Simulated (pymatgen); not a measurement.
# Ca₄Bi₂O seen with X-rays and with neutrons

Ca₄Bi₂O, tetragonal, space group I4/mmm (No. 139), a = 4.753 Å and c = 16.538 Å (computed by DFT). Both patterns were computed from this one structure by kinematic theory, for Cu Kα₁ radiation (1.5406 Å) and neutrons of 2.0775 Å (nuclear scattering alone). The axis Q = 4π sin θ/λ doesn’t depend on the wavelength, so lines of the same planes stand at the same place.

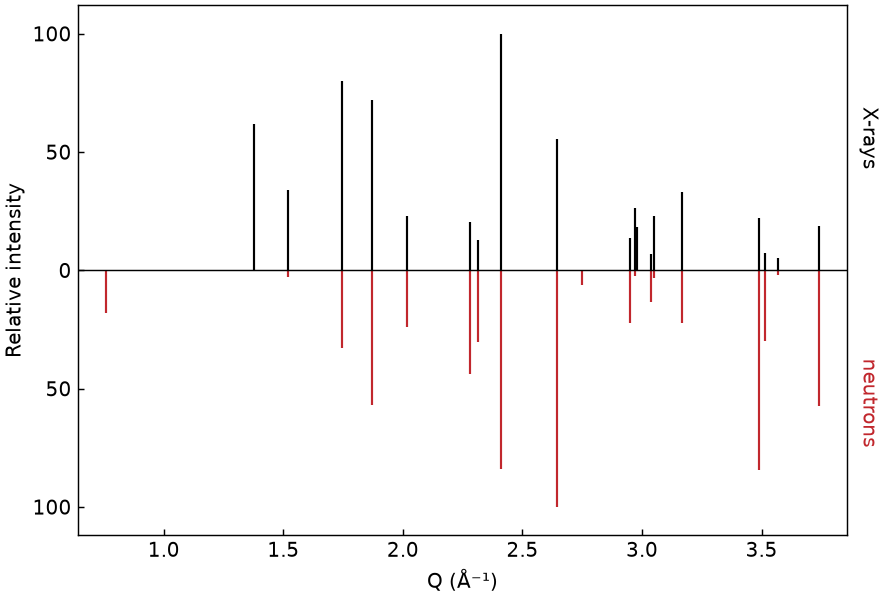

In the range that both cover, (114) (d = 2.608 Å) is the strongest line with X-rays and (200) (d = 2.377 Å) with neutrons. (206) goes from 22 % with X-rays to 84 % with neutrons. (103) goes from 80 % with X-rays to 33 % with neutrons. X-rays scatter from electrons, so Bi with 83 of them outweighs O with 8, and the atoms' scattering falls off towards high Q. Neutrons scatter from nuclei, without such a fall-off, and with scattering lengths that have nothing to do with the number of electrons: 8.5 fm for Bi, 4.7 fm for Ca and 5.8 fm for O. Both patterns are scaled to their strongest line in the range shown; lines under about 0.5 % are missing. The run says nothing on whether this crystal structure is the stable one.

Run times and hardware (pymatgen, Ca4Bi2O), all on 1 thread of Arm Neoverse V1, shared host:

| run | wall time |
| --- | --- |
| X-ray powder pattern | 1.6 s |
| neutron powder pattern | 1.6 s |
